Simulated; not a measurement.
# Ni2Pt3: from a guess to a relaxed structure, part 2 of 3

The task: take a trial cell of Ni2Pt3 to zero force and stress.

DFT PBE, scalar-relativistic, plane waves, PAW.

### Step 3. A loose first relaxation

input.yaml reads:

```yaml
crystal:
  lattice:
    - [2.66789315, 0.0, 0.0]
    - [-1.33394657, 2.31046324, 0.0]
    - [0.0, 0.0, 22.19304459]
  atoms:
    - { symbol: Ni, position: [0.33333333, 0.66666667, 0.05], spin: 2.0 }
    - { symbol: Ni, position: [0.33333333, 0.66666667, 0.45], spin: 2.0 }
    - { symbol: Ni, position: [0.66666667, 0.33333333, 0.55], spin: 2.0 }
    - { symbol: Ni, position: [0.66666667, 0.33333333, 0.95], spin: 2.0 }
    - { symbol: Pt, position: [0.33333333, 0.66666667, 0.25] }
    - { symbol: Pt, position: [0.33333333, 0.66666667, 0.65] }
    - { symbol: Pt, position: [0.33333333, 0.66666667, 0.85] }
    - { symbol: Pt, position: [0.66666667, 0.33333333, 0.15] }
    - { symbol: Pt, position: [0.66666667, 0.33333333, 0.35] }
    - { symbol: Pt, position: [0.66666667, 0.33333333, 0.75] }
basis:
  ecutwfc: 420
kpoints:
  mp_grid: { grid: [6, 6, 1] }
hamiltonian:
  xc: pbe
scf:
  occupations: { method: gaussian, width: 0.1 }
  lower_state_search: "off"
output:
  forces: true
  stress: true
  eigenvalues: true
  populations: true
magnetization:
  spin_polarized: true
relax:
  adjacent_minimum: "off"
  f_tol: 0.04
  max_steps: 70
  cell: { stress_tol: 0.4 }
```

Started as:

```console
dft run input.yaml --threads 4 --pin off --max-ram 8192MiB --backend cpu --events-out ev --progress --plain --runs-dir out
```

Standard output:

```text
Warning: RAYON_NUM_THREADS=4 ignored (pool sized by the plan → 4); use --threads N
Engine: dft, x86_64-unknown-linux-gnu
Pseudopotentials: kind: paw
Pseudopotential: Ni, paw, valence charge 18, recommended cutoff 420 eV (normal), Ni.paw
Pseudopotential: Pt, paw, valence charge 18, recommended cutoff 420 eV (normal), Pt.paw
Functional definition: PBE
  parameter kappa = 0.804
  parameter beta = 0.06672455060314922
  exchange = pbe_x(kappa = kappa, mu = beta*pi^2/3)
  correlation = pbe_c(beta = beta)
Crystal: 10 atoms, lattice volume = 136.799 Å³
Basis set: ecut = 420 eV, 2745 PW (Γ), exchange–correlation on 36×36×300 points (8 copies of the dense FFT grid, shifted against one another)
Bands: 113, of which v1, the nominal top of the filled ones, is band 90 counted from 1 (89 counted from 0)
Symmetry: 24 space group operations
Space group: P63/mmc (ITA 194), of the structure as read, at distance tolerance 5.2e-5 Å
Magnetic group: BNS 194.263 (UNI 1493), of the structure as read, at distance tolerance 5.2e-5 Å
k-points: 7 of 36
Non-local potential: Ni, projectors of the file, l = 0: 3, l = 1: 2, l = 2: 3, l = 3: 1
Non-local potential: Pt, projectors of the file, l = 0: 3, l = 1: 2, l = 2: 2, l = 3: 1
PAW form: soft (Blöchl's): semilocal exchange-correlation on the pseudo side does not see the compensation charge
PAW one-centre angular grid: Ni, 590 points (default); XC on 64 Gauss nodes
PAW one-centre angular grid: Pt, 590 points (default); XC on 64 Gauss nodes
Initial density: superposition of atomic densities (chi_scale 0.1, normalization cell)
Starting moments: Σ|m| = 8 μB on 4 of 10 sites
Initial wavefunctions: pseudopotential atomic-orbital guess
Functional: x = pbe(κ = 0.804, μ = 0.2195149727645171), c = pbe(β = 0.06672455060314922)
SCF iter   1: F=—  HF=-98512.130977 eV  |F-HF|=—  |Δ(HF+E_count)|=         —  Δρ=2.80e-1 (↑7.95e-2 ↓2.80e-1)  dr2=4.24e2  dr2_m=2.60e1  M=1.010 μB ∫|m|=1.266 μB  β_m=0.30  ethr=3.10e-3  ⟨swp⟩=5.3  Hψ=4970  notcnv=0  defer=57
preconditioner: auto → Kerker (q_TF=auto, 2.856 Å⁻¹)  [metal: Δε(μ)=0.036 eV  Ē_g=10.207 eV  σ=0.100 eV  W_gap=0.20  n_scr=62 (ndim 8)  ℏωp=31.7 eV  f_vac=0.000  D(μ)=13.37/eV (n_scr^D=166)]
spin=Collinear: Kerker preconditioning applied to the charge; magnetization (m = ρ↑ − ρ↓) channel mixes plain (no charge-response kernel on spin).
SCF iter   2: F=—  HF=-98499.341964 eV  |F-HF|=—  |Δ(HF+E_count)|=    1.28e1  Δρ=1.29e-1 (↑1.29e-1 ↓8.06e-2)  dr2=4.33e1  dr2_m=9.15e-1  M=6.394 μB ∫|m|=6.842 μB  β_m=0.30  ethr=3.10e-3  ⟨swp⟩=3.1  Hψ=3325  notcnv=0  defer=191
SCF iter   3: F=—  HF=-98497.808217 eV  |F-HF|=—  |Δ(HF+E_count)|=    1.53e0  Δρ=2.03e-1 (↑6.91e-2 ↓2.03e-1)  dr2=1.48e2  dr2_m=2.06e1  M=1.528 μB ∫|m|=2.231 μB  β_m=0.30  ethr=3.10e-3  ⟨swp⟩=2.9  Hψ=3277  notcnv=0  defer=178
SCF iter   4: F=—  HF=-98495.745079 eV  |F-HF|=—  |Δ(HF+E_count)|=    2.06e0  Δρ=9.45e-2 (↑9.45e-2 ↓4.74e-2)  dr2=4.79e1  dr2_m=8.66e-1  M=6.024 μB ∫|m|=6.810 μB  β_m=0.30  ethr=3.10e-3  ⟨swp⟩=2.4  Hψ=2500  notcnv=0  defer=180
SCF iter   5: F=—  HF=-98495.826570 eV  |F-HF|=—  |Δ(HF+E_count)|=   8.15e-2  Δρ=1.88e-1 (↑5.81e-2 ↓1.88e-1)  dr2=8.29e1  dr2_m=1.80e1  M=1.973 μB ∫|m|=2.949 μB  β_m=0.30  ethr=3.10e-3  ⟨swp⟩=2.0  Hψ=2379  notcnv=0  defer=177
SCF iter   6: F=—  HF=-98494.631856 eV  |F-HF|=—  |Δ(HF+E_count)|=    1.19e0  Δρ=8.86e-2 (↑6.32e-2 ↓8.86e-2)  dr2=3.14e0  dr2_m=7.19e0  M=4.172 μB ∫|m|=5.108 μB  β_m=0.30  ethr=3.10e-3  ⟨swp⟩=1.9  Hψ=1903  notcnv=0  defer=176
SCF iter   7: F=—  HF=-98495.002292 eV  |F-HF|=—  |Δ(HF+E_count)|=   3.70e-1  Δρ=6.48e-2 (↑4.72e-2 ↓6.48e-2)  dr2=1.73e0  dr2_m=3.91e0  M=4.114 μB ∫|m|=4.989 μB  β_m=0.30  ethr=1.74e-3  ⟨swp⟩=1.5  Hψ=1452  notcnv=0  defer=176
Mixer restart at iter 7: flushing history
spin-set hold released at iteration 7 (the charge has settled, or the pull on large starting moments outlasts its swing): the magnetisation degrees of freedom join the quasi-Newton model from the next iteration; the mixer history was flushed
SCF iter   8: F=—  HF=-98495.226604 eV  |F-HF|=—  |Δ(HF+E_count)|=   2.24e-1  Δρ=4.11e-2 (↑4.11e-2 ↓2.44e-2)  dr2=3.75e-1  dr2_m=1.33e0  M=4.420 μB ∫|m|=5.210 μB  β_m=0.47  ethr=9.60e-4  ⟨swp⟩=2.0  Hψ=1711  notcnv=0  defer=180
SCF iter   9: F=—  HF=-98495.804210 eV  |F-HF|=—  |Δ(HF+E_count)|=   5.78e-1  Δρ=1.04e-1 (↑1.83e-2 ↓1.04e-1)  dr2=3.10e1  dr2_m=4.16e0  M=2.763 μB ∫|m|=3.545 μB  β_m=0.37  ethr=2.08e-4  ⟨swp⟩=2.2  Hψ=2664  notcnv=0  defer=180  recentre
SCF iter  10: F=—  HF=-98495.417176 eV  |F-HF|=—  |Δ(HF+E_count)|=   3.87e-1  Δρ=2.68e-2 (↑1.82e-2 ↓2.68e-2)  dr2=5.81e-1  dr2_m=6.27e-1  M=3.974 μB ∫|m|=4.646 μB  β_m=0.50  ethr=2.08e-4  ⟨swp⟩=2.0  Hψ=2349  notcnv=0  defer=182
SCF iter  11: F=—  HF=-98495.480485 eV  |F-HF|=—  |Δ(HF+E_count)|=   6.33e-2  Δρ=6.88e-3 (↑1.71e-3 ↓6.88e-3)  dr2=2.74e-1  dr2_m=1.87e-2  M=3.905 μB ∫|m|=4.419 μB  β_m=0.49  ethr=2.08e-4  ⟨swp⟩=1.9  Hψ=1749  notcnv=0  defer=182
SCF iter  12: F=—  HF=-98495.478036 eV  |F-HF|=—  |Δ(HF+E_count)|=   2.45e-3  Δρ=3.18e-3 (↑7.64e-4 ↓3.18e-3)  dr2=8.07e-2  dr2_m=2.34e-3  M=3.958 μB ∫|m|=4.441 μB  β_m=0.44  ethr=1.52e-4  ⟨swp⟩=1.1  Hψ=1615  notcnv=0  defer=180
SCF iter  13: F=—  HF=-98495.476594 eV  |F-HF|=—  |Δ(HF+E_count)|=   1.44e-3  Δρ=1.15e-3 (↑6.68e-4 ↓1.15e-3)  dr2=8.97e-3  dr2_m=5.71e-4  M=3.995 μB ∫|m|=4.472 μB  β_m=0.56  ethr=4.48e-5  ⟨swp⟩=1.0  Hψ=1402  notcnv=0  defer=180
SCF iter  14: F=—  HF=-98495.476543 eV  |F-HF|=—  |Δ(HF+E_count)|=   5.03e-5  Δρ=3.91e-4 (↑1.60e-4 ↓3.91e-4)  dr2=8.39e-4  dr2_m=4.67e-5  M=3.998 μB ∫|m|=4.474 μB  β_m=0.69  ethr=4.99e-6  ⟨swp⟩=1.0  Hψ=1402  notcnv=0  defer=180
SCF iter  15: F=—  HF=-98495.476591 eV  |F-HF|=—  |Δ(HF+E_count)|=   4.80e-5  Δρ=4.58e-4 (↑1.48e-4 ↓4.58e-4)  dr2=9.91e-4  dr2_m=3.70e-5  M=3.995 μB ∫|m|=4.472 μB  β_m=0.69  ethr=4.66e-7  ⟨swp⟩=1.1  Hψ=1403  notcnv=0  defer=180
SCF iter  16: F=—  HF=-98495.476582 eV  |F-HF|=—  |Δ(HF+E_count)|=   9.27e-6  Δρ=4.95e-5 (↑3.98e-5 ↓4.95e-5)  dr2=7.98e-7  dr2_m=1.68e-6  M=4.000 μB ∫|m|=4.477 μB  β_m=0.85  ethr=4.66e-7  ⟨swp⟩=1.0  Hψ=1402  notcnv=0  defer=180
SCF iter  17: F=—  HF=-98495.476520 eV  |F-HF|=—  |Δ(HF+E_count)|=   6.23e-5  Δρ=2.06e-4 (↑4.65e-5 ↓2.06e-4)  dr2=2.00e-4  dr2_m=8.67e-6  M=4.002 μB ∫|m|=4.478 μB  β_m=0.85  ethr=4.43e-10  ⟨swp⟩=2.1  Hψ=2742  notcnv=0  defer=180
SCF iter  18: F=—  HF=-98495.476517 eV  |F-HF|=—  |Δ(HF+E_count)|=   3.11e-6  Δρ=1.94e-5 (↑7.05e-6 ↓1.94e-5)  dr2=1.45e-6  dr2_m=9.20e-8  M=4.000 μB ∫|m|=4.476 μB  β_m=0.88  ethr=4.43e-10  ⟨swp⟩=2.0  Hψ=2691  notcnv=0  defer=180
SCF iter  19: F=—  HF=-98495.476517 eV  |F-HF|=—  |Δ(HF+E_count)|=   1.23e-7  Δρ=1.07e-5 (↑4.22e-6 ↓1.07e-5)  dr2=2.58e-7  dr2_m=2.03e-8  M=3.999 μB ∫|m|=4.476 μB  β_m=0.88  ethr=4.43e-10  ⟨swp⟩=2.0  Hψ=1715  notcnv=0  defer=180
SCF iter  20: F=-98495.476517 eV  HF=-98495.476517 eV  |F-HF|=1.20e-8  |Δ(HF+E_count)|=  4.66e-10  Δρ=1.99e-6 (↑1.72e-6 ↓1.99e-6)  dr2=1.01e-8  dr2_m=1.21e-9  M=4.000 μB ∫|m|=4.476 μB  ethr=5.56e-11  ⟨swp⟩=11.7  Hψ=7072  notcnv=0
SCF 1 converged in 20 iterations: F = -98495.476517 eV  dr2 = 1.01e-8
relax step   1: F+E_penalty+E_count = -98495.47651667 eV  Δ(F+E_penalty+E_count) = +0.000e0 eV  max|allowed force component| = 2.461e0 eV/Å  Δτ_max = 0.0000 Å  P = +14.166 GPa  Ω = 136.799 Å³  (20 SCF iters, dr2 threshold 1.00e-7 eV, accepted)
[... from here on, the SCF cycles and remarks between the steps are left out ...]
relax step   2: F+E_penalty+E_count = -98496.62066366 eV  Δ(F+E_penalty+E_count) = -1.144e0 eV  max|allowed force component| = 4.123e-1 eV/Å  Δτ_max = 0.1950 Å  P = -7.079 GPa  Ω = 146.808 Å³  energy of the carried Pulay correction = -4.808e-3 eV  (17 SCF iters, dr2 threshold 1.00e-6 eV, accepted)
relax step   3: F+E_penalty+E_count = -98496.81222299 eV  Δ(F+E_penalty+E_count) = -1.916e-1 eV  max|allowed force component| = 5.687e-1 eV/Å  Δτ_max = 0.1252 Å  P = +3.936 GPa  Ω = 138.457 Å³  energy of the carried Pulay correction = -8.203e-4 eV  (14 SCF iters, dr2 threshold 1.00e-6 eV, accepted)
relax step   4: F+E_penalty+E_count = -98496.89885787 eV  Δ(F+E_penalty+E_count) = -8.663e-2 eV  max|allowed force component| = 1.597e-1 eV/Å  Δτ_max = 0.0642 Å  P = -0.906 GPa  Ω = 141.520 Å³  energy of the carried Pulay correction = -2.311e-3 eV  (15 SCF iters, dr2 threshold 1.00e-6 eV, accepted)
relax step   5: F+E_penalty+E_count = -98496.90815954 eV  Δ(F+E_penalty+E_count) = -9.302e-3 eV  max|allowed force component| = 4.512e-2 eV/Å  Δτ_max = 0.0122 Å  P = -0.045 GPa  Ω = 140.889 Å³  energy of the carried Pulay correction = -2.006e-3 eV  (11 SCF iters, dr2 threshold 1.00e-6 eV, accepted)
relax step   6: F+E_penalty+E_count = -98496.90894916 eV  Δ(F+E_penalty+E_count) = -7.896e-4 eV  max|allowed force component| = 1.429e-2 eV/Å  Δτ_max = 0.0028 Å  P = -0.211 GPa  Ω = 140.959 Å³  energy of the carried Pulay correction = -2.040e-3 eV  (10 SCF iters, dr2 threshold 5.37e-7 eV, accepted)
relax step   7: F+E_penalty+E_count = -98496.91069581 eV  Δ(F+E_penalty+E_count) = -1.747e-3 eV  max|allowed force component| = 1.430e-2 eV/Å  Δτ_max = 0.0000 Å  P = -0.233 GPa  Ω = 140.959 Å³  stress off target by 2.93e-1 GPa  SCF on the basis re-selected at this cell (its energy is not comparable with the rows above)  (8 SCF iters)
basis re-selected at this cell: Δ(F+E_penalty+E_count) = -1.747e-3 eV, ΔP = -0.021 GPa vs the last step (what re-selecting the basis moved, of the pressure what is left beyond the Pulay correction that the steps carried, after the strain that the cell walked since its last selection, with what the two solves' SCF thresholds leave and, on support functions, any second-order correction that the steps lacked; it is no measure of the basis error at this ecutwfc). The dense FFT grid was sized anew with the basis: this SCF ran on 20×20×150 points, the steps before it on 18×18×150, so part of this shift can come from that change (see relax.cell in the input reference). This SCF's stress stands 2.93e-1 GPa from its target on what of the cell is left free (relax.cell.stress_tol is 4.00e-1 GPa) and its largest allowed force component is 1.43e-2 eV/Å (relax.f_tol is 4.00e-2 eV/Å): within both
SCF converged after 8 iterations
Magnetization: 4.3796 μB (92.1898 up, 87.8102 down)
Absolute magnetization: 4.8063 μB (∫|ρ↑−ρ↓|, with the PAW one-centre terms)
Spin contamination: 0.0822 ħ² per cell (⟨S²⟩ above its minimum at these occupations)
Per-site moments (μB) at R_I (Å): [(0.8563469535716655, 1.0113157374528), (0.8563469535716657, 1.011315737452801), (0.8563469535716652, 1.011315737452801), (0.8563469535716657, 1.0113157374528), (0.15175308475557783, 1.1247570554645852), (0.2057917487697126, 1.0853628416733436), (0.20579174876971235, 1.0853628416733454), (0.20579174876971218, 1.0853628416733447), (0.20579174876971223, 1.0853628416733443), (0.15175308475557772, 1.1247570554645852)]
Free energy (F): -98496.910696 eV
Harris-Foulkes:  -98496.910696 eV  (|F-HF|=3.64e-10)
Internal energy: -98496.828652 eV  (E = F + TS)
E sigma→0 (E₀):  -98496.869674 eV
Entropy (-TS):   -0.082044 eV (-8.204 meV/atom)
Fermi energy:    20.327796 eV
--- Per-component energies (eV) ---
  E_band       = -2052.901964
  E_kinetic    = 4949.128874
  E_local      = -24919.564544  (includes V_loc(G=0)·N_el)
  E_nonlocal   = 3749.718210
  E_hartree    = 10131.278832
  E_xc         = -1907.097954
  E_vxc        = -2250.636184  (∫ρ·V_xc dr)
  E_paw        = -63249.568551  (= ΣΔE_a)
  E_vpaw       = -3844.110772  (= ΣTr[D̂ρ^β])
  E_aug_tail   = 0.003371  (compensation charges beyond the density's cutoff)
  E_ewald      = -27250.726890
  E_smearing   = -0.082044  (= −TS)
  E_closure    = 0.000000  (closes the sum)
  Σ components = -98496.910696   (vs F -98496.910696, Δ=0.00e0)
--- Forces (eV/Å), atoms counted from 1 ---
  atom   1  Ni    -0.00000000     0.00000000    -0.01429874
  atom   2  Ni    -0.00000000     0.00000000     0.01429874
  atom   3  Ni     0.00000000    -0.00000000    -0.01429874
  atom   4  Ni     0.00000000    -0.00000000     0.01429874
  atom   5  Pt    -0.00000000     0.00000000     0.00000000
  atom   6  Pt    -0.00000000     0.00000000    -0.00181243
  atom   7  Pt    -0.00000000     0.00000000     0.00181243
  atom   8  Pt     0.00000000    -0.00000000    -0.00181243
  atom   9  Pt     0.00000000    -0.00000000     0.00181243
  atom  10  Pt     0.00000000    -0.00000000    -0.00000000
  max |Σ_I F_I| component: 6.94e-17 eV/Å
--- Stress (GPa, compression-positive) ---
       -0.292777      -0.000000      -0.000000
       -0.000000      -0.292777       0.000000
       -0.000000       0.000000      -0.112427
  P = ⅓ Tr σ = -0.2327 GPa (-2.327 kbar)
--- Band table (eV; the first three rows and the last of 14) ---
  k-point 0 ↑: bands = ["-83.3265", "-83.3265", "-83.3063", "-83.3063", "-78.1248", "-78.1248", "-78.1247", "-78.1247", "-77.8512", "-77.8512", "-43.8723", "-43.8723", "-43.7643", "-43.7643", "-43.6229", "-43.6229", "-43.6229", "-43.6229", "-43.5965", "-43.5965", "-43.5965", "-43.5965", "-32.3605", "-32.3605", "-32.3234", "-32.3234", "-32.1691", "-32.1691", "-32.1691", "-32.1691", "-32.1684", "-32.1684", "-32.1684", "-32.1684", "-31.9914", "-31.9914", "-31.9112", "-31.9112", "-31.9112", "-31.9112", "10.7365", "10.8765", "11.4288", "11.8004", "12.5992", "12.8637", "13.4914", "13.5224", "15.0033", "15.1100", "16.1439", "16.3110", "16.7580", "16.7580", "16.7581", "16.7677", "16.7677", "16.7915", "16.7915", "16.7964", "16.7964", "17.0867", "17.1154", "17.1154", "17.1217", "17.1217", "17.7140", "17.8218", "17.8218", "17.8709", "17.8709", "18.1048", "18.1048", "18.1159", "18.1159", "18.2601", "18.2601", "18.2653", "18.3878", "18.3878", "18.3951", "18.6399", "18.8681", "18.8681", "19.1174", "19.1174", "19.1976", "19.1976", "19.2835", "19.3452", "19.3452", "19.5944", "19.5944", "19.6395", "19.6395", "19.9760", "19.9760", "20.0075", "20.0075", "20.3977", "25.9442", "27.6449", "28.5834", "31.5687", "32.2107", "34.3274", "35.1898", "35.6959", "35.7675", "36.0983", "36.4696", "36.7640", "36.8014"]
[... 3 lines left out ...]
--- Relaxed structure (6 steps of the walk, 6 accepted, 1 SCFs on fresh bases) ---
  F+E_penalty+E_count = -98496.91069581 eV   max|allowed force component| = 1.430e-2 eV/Å   (the final SCF, on the basis selected at the relaxed cell)
  cell:  # Å, volume = 140.9587 Å³
    - [2.7266837708232368, -2.9503647513682485e-9, 1.861433655664938e-33]
    - [-1.3633418828565276, 2.361377415094852, 1.7176491189838413e-33]
    - [2.4332720178114067e-32, 2.2120654707376418e-32, 21.892322560925443]
  atoms:
    - { symbol: Ni, position: [0.33333333333333326, 0.6666666666666664, 0.04292551857873654] }
    - { symbol: Ni, position: [0.33333333333333326, 0.6666666666666664, 0.4570744814212632] }
    - { symbol: Ni, position: [0.6666666666666665, 0.3333333333333332, 0.5429255185787366] }
    - { symbol: Ni, position: [0.6666666666666665, 0.3333333333333332, 0.9570744814212634] }
    - { symbol: Pt, position: [0.33333333333333326, 0.6666666666666664, 0.24999999999999994] }
    - { symbol: Pt, position: [0.33333333333333326, 0.6666666666666664, 0.6392278743949511] }
    - { symbol: Pt, position: [0.33333333333333326, 0.6666666666666664, 0.8607721256050486] }
    - { symbol: Pt, position: [0.6666666666666665, 0.3333333333333332, 0.13922787439495118] }
    - { symbol: Pt, position: [0.6666666666666665, 0.3333333333333332, 0.3607721256050487] }
    - { symbol: Pt, position: [0.6666666666666665, 0.3333333333333332, 0.7499999999999999] }
--- Löwdin populations: 10 sites ---
  site symbol       q [e]    m [muB]
     0     Ni     17.6869     0.8364
     1     Ni     17.6869     0.8364
     2     Ni     17.6869     0.8364
     3     Ni     17.6869     0.8364
     4     Pt     17.9168     0.1520
     5     Pt     17.9482     0.2193
     6     Pt     17.9482     0.2193
     7     Pt     17.9482     0.2193
     8     Pt     17.9482     0.2193
     9     Pt     17.9168     0.1520
  spilling = 0.009034 (of n_electrons = 180.000000)
```

Run time: 73 s. Hardware: 4 threads of Intel Xeon at 2.50GHz (Skylake/Cascade Lake), shared host; peak memory 0.78 GiB.

The steps of the relaxation:

| step | E - E(step 1) (eV/cell) | largest force component (eV/Å) | pressure (GPa) | volume (Å³) |
| --- | --- | --- | --- | --- |
| 1 | 0.0000 | 2.4612 | 14.17 | 136.80 |
| 2 | -1.1441 | 0.4123 | -7.08 | 146.81 |
| 3 | -1.3357 | 0.5687 | 3.94 | 138.46 |
| 4 | -1.4223 | 0.1597 | -0.91 | 141.52 |
| 5 | -1.4316 | 0.0451 | -0.04 | 140.89 |
| 6 | -1.4324 | 0.0143 | -0.21 | 140.96 |
| 7 | -1.4342 | 0.0143 | -0.23 | 140.96 |

Step 1 is the start. Step 7 repeats the geometry before it on a plane-wave basis chosen anew for that cell, so its energy need not be comparable with the rows above.

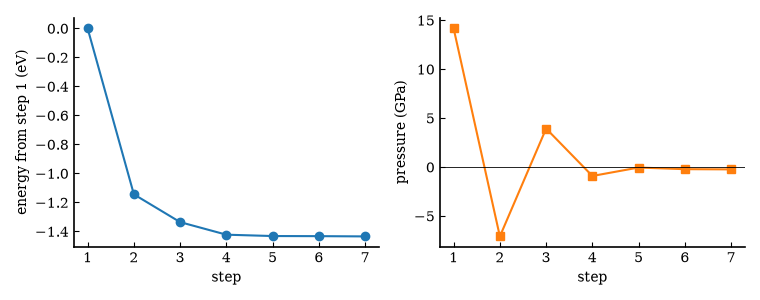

Energy and pressure along the relaxation.

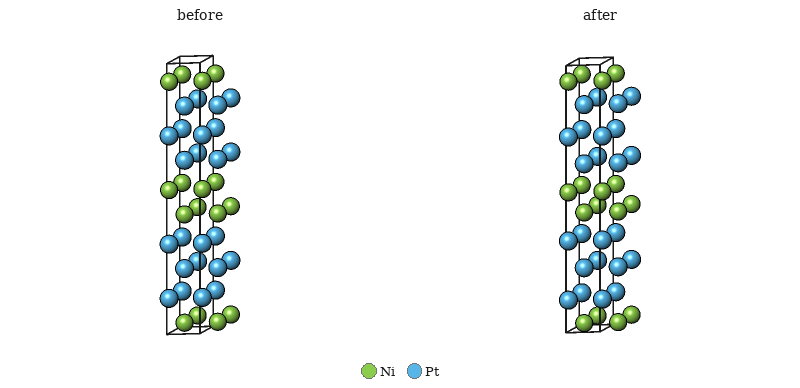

The structure before (left) and after (right) the relaxation, drawn at the same scale.

|  | before | after | change |
| --- | --- | --- | --- |
| a (Å) | 2.668 | 2.727 | +2.2 % |
| b (Å) | 2.668 | 2.727 | +2.2 % |
| c (Å) | 22.193 | 21.892 | -1.4 % |
| volume (Å³/atom) | 13.68 | 14.10 | +3.0 % |
| shortest distance (Å) | 2.668 | 2.452 | -8.1 % |
| space group (0.01 Å) | P6_3/mmc | P6_3/mmc | same |

Forces and stress were held to the start's 24 operations: a distortion of lower symmetry was not tested.

By site:

```
atom  moment in the atom's sphere (μB)  Löwdin electrons
 Ni1                              0.86             17.69
 Ni2                              0.86             17.69
 Ni3                              0.86             17.69
 Ni4                              0.86             17.69
 Pt5                              0.15             17.92
 Pt6                              0.21             17.95
 Pt7                              0.21             17.95
 Pt8                              0.21             17.95
 Pt9                              0.21             17.95
Pt10                              0.15             17.92
```

The Löwdin counts miss 1.63 of the 180 electrons, which the atomic orbitals do not span, so they are no charges.

(Continued in part 3 of 3.)
